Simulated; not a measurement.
**C₃H₄O: reading failed and doubtful runs**

Aim: try 3 inputs for C₃H₄O as typed, read how each ends, and find what has to change.

Method: the settings change from run to run; program: unnamed code, Gaussian basis.

### Step 1. The relaxed structure

The structure was relaxed beforehand with PBE0-D4 in a triple-zeta def2 set.

8 atoms, charge 0, spin multiplicity 1.

Atoms are counted from 1 here; the program's logs count them from 0.

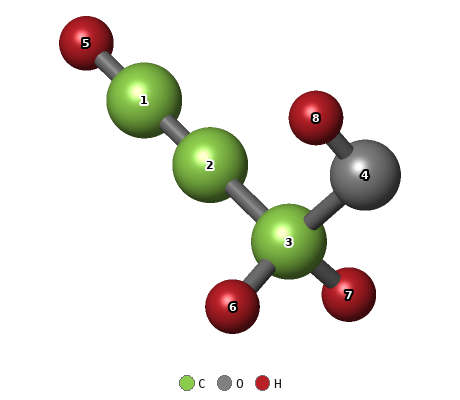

The structure; carbon green, oxygen grey, hydrogen red; atoms are numbered from 1 in the order of the file.

### Step 2. Input 1

The input, in.yaml:

```yaml
crystal:
  periodic: [false, false, false]
  atoms:
    - {symbol: C, position_ang: [-0.364672, 0.833809, -0.649589]}
    - {symbol: C, position_ang: [-0.084898, 0.411143, -0.202563]}
    - {symbol: C, position_ang: [0.388782, -0.181929, 0.407769]}
    - {symbol: O, position_ang: [-0.216176, -1.021947, 0.600646]}
    - {symbol: H, position_ang: [-0.655621, 1.488835, -1.044313]}
    - {symbol: H, position_ang: [1.069501, -0.358833, 0.064612]}
    - {symbol: H, position_ang: [0.510667, 0.047022, 0.891911]}
    - {symbol: H, position_ang: [-0.418121, -1.087356, -0.024502]}
basis:
  gaussian: {orbitals: cc-pVDZ, point_charges: [{charge: 0.50, position_ang: [5.363, -0.525, 0.919]}]}
total_charge: 1
magnetization: {spin_polarized: true, initial_magnetization: 1}
hamiltonian: {xc: {name: r2SCANh}, dispersion: d3bj}
```

The run is started by

```bash
dft run in.yaml --threads 4 --pin off --events-out ev --progress --plain --max-ram 10444MiB
```

The program printed:

```text
Warning: the engine holds no damping parameters fitted to this dispersion correction and functional, so the run takes those fitted to r2scanh beside the three-body term, which d3bj leaves out (hamiltonian.dispersion, under Limitations)
Functional definition: r2SCANh
  name "r2SCANh"
  cite "Bursch, Neugebauer, Ehlert & Grimme, J. Chem. Phys. 156, 134105 (2022) doi:10.1063/5.0086040"
  cite "Furness, Kaplan, Ning, Perdew & Sun, J. Phys. Chem. Lett. 11, 8208 (2020) doi:10.1021/acs.jpclett.0c02405"
  cite "Furness, Kaplan, Ning, Perdew & Sun, J. Phys. Chem. Lett. 11, 9248 (2020) doi:10.1021/acs.jpclett.0c03077"
  parent r2scan
  parameter a = 0.1
  parameter k0 = 0.174
  parameter k1 = 0.065
  parameter a1 = 4.9479
  exchange = (1 - a)*r2scan_x(k0 = k0, k1 = k1, a1 = a1) + a*exact_x
  correlation = r2scan_c
695 factors; integrals over basis functions are off by at most 3.9e-4 eV
mean field evaluation 1: about -5084.9718 eV, gradient 7.7e1 eV
mean field evaluation 2: about -5078.7960 eV, gradient 8.3e1 eV
mean field evaluation 4: about -5107.0529 eV, gradient 6.6e0 eV
mean field evaluation 8: about -5107.4381 eV, gradient 5.2e-1 eV
mean field evaluation 16: about -5107.4391 eV, gradient 5.8e-4 eV
a density is far from that of the atoms, so the factors are made again for it
761 factors; integrals over basis functions are off by at most 3.5e-4 eV
mean field -5107.43913317 eV, -187.6949261975 hartree, gradient 2.6e-5 eV, S^2 0.753067; 0 other end points of the search recorded, 0 dependent functions left out
reference -5107.43913987 eV, -187.6949264437 hartree; 15, 14 occupied and 61, 62 virtual orbitals, 761 factors
Total energy: -5107.47088444 eV, -187.6960930351 hartree
```

Wall time 2.5 s (4 threads of Arm Neoverse V1, shared host).

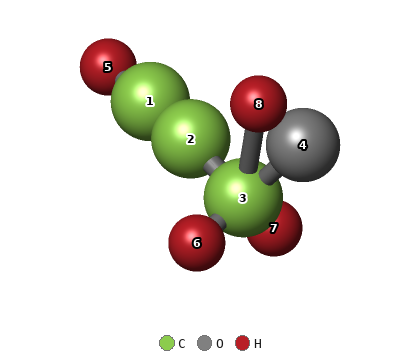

The geometry of this input.

What is wrong: It ended without an error, which proves nothing about the input. The geometry is squeezed well below its size. The shortest distance is 0.55 Å (C3–H7), against 0.96 Å in the relaxed molecule. It also asks for charge 1 and multiplicity 2, another species or state than the molecule above. Its coordinates are also moved off the relaxed structure. Its energy is no property of the relaxed molecule. Fix: use the relaxed coordinates, and remove the point charge, and set charge and spin to those of the species named.

### Step 3. Input 2

The input, in.yaml:

```yaml
crystal:
  periodic: [false, false, false]
  atoms:
    - {symbol: C, position_ang: [-0.588932, 1.335194, -1.016397]}
    - {symbol: C, position_ang: [0.020045, 0.760618, -0.386248]}
    - {symbol: C, position_ang: [0.506145, -0.544924, 0.541338]}
    - {symbol: O, position_ang: [-0.228314, -1.447526, 0.966519]}
    - {symbol: H, position_ang: [-1.102909, 1.849470, -1.697669]}
    - {symbol: H, position_ang: [1.454132, -0.641206, 0.101569]}
    - {symbol: H, position_ang: [0.810374, 0.216040, 1.590462]}
    - {symbol: H, position_ang: [-0.623788, -1.833665, -0.007680]}
basis:
  gaussian: {orbitals: STO-3G}
hamiltonian: {xc: {name: r2SCAN}, dispersion: d3bj}
scf: {lower_state_search: off}
relax: {f_tol: 0.001, max_steps: 3}
```

Launched as before.

The program printed:

```text
Warning: the engine holds no damping parameters fitted to this dispersion correction and functional, so the run takes those fitted to r2scan beside the three-body term, which d3bj leaves out (hamiltonian.dispersion, under Limitations)
Functional definition: r2SCAN
  name "r2SCAN"
  cite "Furness, Kaplan, Ning, Perdew & Sun, J. Phys. Chem. Lett. 11, 8208 (2020) doi:10.1021/acs.jpclett.0c02405"
  cite "Furness, Kaplan, Ning, Perdew & Sun, J. Phys. Chem. Lett. 11, 9248 (2020) doi:10.1021/acs.jpclett.0c03077"
  parent r2scan
  parameter k0 = 0.174
  parameter k1 = 0.065
  parameter a1 = 4.9479
  exchange = r2scan_x(k0 = k0, k1 = k1, a1 = a1)
  correlation = r2scan_c
these checks for a lower state are left out or cut short: stability, starts, cluster_reference, orbital_swaps, neighbouring_geometries, increment
365 factors; integrals over basis functions are off by at most 1.3e-5 eV
mean field evaluation 1: about -5144.3366 eV, gradient 1.7e1 eV
mean field evaluation 2: about -5144.0440 eV, gradient 2.0e1 eV
mean field evaluation 4: about -5145.2745 eV, gradient 3.8e-1 eV
mean field evaluation 8: about -5145.1664 eV, gradient 6.8e-2 eV
mean field -5145.16642226 eV, -189.0813784992 hartree, gradient 3.7e-6 eV, S^2 0.000000; 0 other end points of the search recorded, 0 dependent functions left out
the calculation of the forces begins
reference -5145.16642743 eV, -189.0813786888 hartree; 15, 15 occupied and 9, 9 virtual orbitals, 365 factors
relax step   1: F+E_penalty+E_count = -5145.19900430 eV  Δ(F+E_penalty+E_count) = +0.000e0 eV  max|allowed force component| = 2.076e1 eV/Å  Δτ_max = 0.0000 Å  (12 SCF iters, accepted)
these checks for a lower state are left out or cut short: stability, starts, cluster_reference, orbital_swaps, neighbouring_geometries, increment
365 factors; integrals over basis functions are off by at most 1.0e-5 eV
mean field evaluation 16: about -5149.1287 eV, gradient 1.5e1 eV
mean field -5150.00888350 eV, -189.2593356674 hartree, gradient 3.2e-6 eV, S^2 0.000000; 0 other end points of the search recorded, 0 dependent functions left out
the calculation of the forces begins
reference -5150.00888876 eV, -189.2593358605 hartree; 15, 15 occupied and 9, 9 virtual orbitals, 365 factors
relax step   2: F+E_penalty+E_count = -5150.04046450 eV  Δ(F+E_penalty+E_count) = -4.841e0 eV  max|allowed force component| = 4.264e0 eV/Å  Δτ_max = 0.1982 Å  (22 SCF iters, accepted)
these checks for a lower state are left out or cut short: stability, starts, cluster_reference, orbital_swaps, neighbouring_geometries, increment
365 factors; integrals over basis functions are off by at most 1.1e-5 eV
mean field -5150.38780339 eV, -189.2732607162 hartree, gradient 2.1e-6 eV, S^2 0.000000; 0 other end points of the search recorded, 0 dependent functions left out
the calculation of the forces begins
reference -5150.38780864 eV, -189.2732609094 hartree; 15, 15 occupied and 9, 9 virtual orbitals, 365 factors
relax step   3: F+E_penalty+E_count = -5150.41941021 eV  Δ(F+E_penalty+E_count) = -3.789e-1 eV  max|allowed force component| = 1.768e0 eV/Å  Δτ_max = 0.0787 Å  (19 SCF iters, accepted)
Error: geometry relaxation did not converge after 3 steps: max|allowed force component| = 1.77e0 eV/Å (threshold 1.0e-3). Raise `relax.max_steps` over both its present limit and 3, loosen `relax.f_tol`, or start from a geometry closer to equilibrium. Where this run's directory can be resumed (`checkpoint.write`), a resume goes on for up to `relax.max_steps` more
```

Wall time 1.4 s (4 threads of Arm Neoverse V1, shared host).

What is wrong: The run did not converge. The relaxation is allowed too few steps for its threshold. The start was also shaken off the relaxed geometry, so there is far to go. Its coordinates are also moved off the relaxed structure. Fix: raise relax.max_steps.

### Step 4. Input 3

The input, in.yaml:

```yaml
crystal:
  periodic: [false, false, false]
  atoms:
    - {symbol: C, position_ang: [-0.623358, 1.379016, -1.092795]}
    - {symbol: C, position_ang: [-0.100172, 0.620157, -0.323987]}
    - {symbol: C, position_ang: [0.527887, -0.337174, 0.578770]}
    - {symbol: O, position_ang: [-0.271060, -1.470218, 0.837453]}
    - {symbol: H, position_ang: [-1.089964, 2.059861, -1.764962]}
    - {symbol: H, position_ang: [1.506844, -0.621252, 0.168372]}
    - {symbol: H, position_ang: [0.710655, 0.136670, 1.546497]}
    - {symbol: H, position_ang: [-0.568733, -1.824060, -0.005048]}
basis:
  gaussian: {orbitals: aug-cc-pVTZ, fitting: {mean_field: def2-universal-jkfit}}
magnetization: {spin_polarized: true, initial_magnetization: 6}
hamiltonian: {xc: {name: B97M-V}}
```

Same command.

The program printed, cut to the lines that bear on the results:

```text
Functional definition: B97M-V
  name "B97M-V"
  cite "Mardirossian & Head-Gordon, J. Chem. Phys. 142, 074111 (2015) doi:10.1063/1.4907719"
  cite "Becke, J. Chem. Phys. 107, 8554 (1997) doi:10.1063/1.475007"
  cite "Vydrov & Van Voorhis, J. Chem. Phys. 133, 244103 (2010) doi:10.1063/1.3521275"
  # Of w^i u^j: cxij and so on, Table III.
[...]
  gx(w, u) = cx00 + cx01*u + cx02*u^2 + (cx10 + cx11*u)*w
  gss(w, u) = css00 + css02*u^2 + css10*w + (css32*w^3 + css42*w^4)*u^2
  gos(w, u) = cos00 + cos01*u + cos03*u^3 + cos10*w + cos32*w^3*u^2
[...]
      + integral(e_c_pw_mod_opposite_spin*gos(b97_w_opposite, b97_u_opposite)) + vv10(b, c)
374 factors; integrals over basis functions are off by at most 9.3e-1 eV
[...]
mean field -5204.66807506 eV, -191.2680239076 hartree, gradient 7.7e-5 eV, S^2 12.024580; 4 other end points of the search recorded, 0 dependent functions left out
reference -5204.66815060 eV, -191.2680266836 hartree; 18, 12 occupied and 258, 264 virtual orbitals, 374 factors
Total energy: -5204.66815060 eV, -191.2680266836 hartree
```

It took 18 s on 4 threads of Arm Neoverse V1, shared host; peak memory 0.77 GiB.

**Diagnosis.** It ended without an error, which proves nothing about the input. The spin is set far too high for this molecule. It asks for 6 unpaired electrons; the ground state has 0. Its energy belongs to an excited spin state, not the ground state. Fix: set initial_magnetization back to that of the ground state.

### Step 5. How the tries ended

| input | level | ended | cause | time |
| --- | --- | --- | --- | --- |
| 1 | r2SCANh/cc-pVDZ | converged | the geometry is squeezed well below its size | 2.5 s |
| 2 | r2SCAN/STO-3G | not converged | the relaxation is allowed too few steps for its threshold | 1.4 s |
| 3 | B97M-V/aug-cc-pVTZ | converged | the spin is set far too high for this molecule | 18 s |

2 converged, 1 not converged. The dangerous case is the input that converges on a wrong geometry, charge, spin, basis or grid: often only a look at the input shows it.
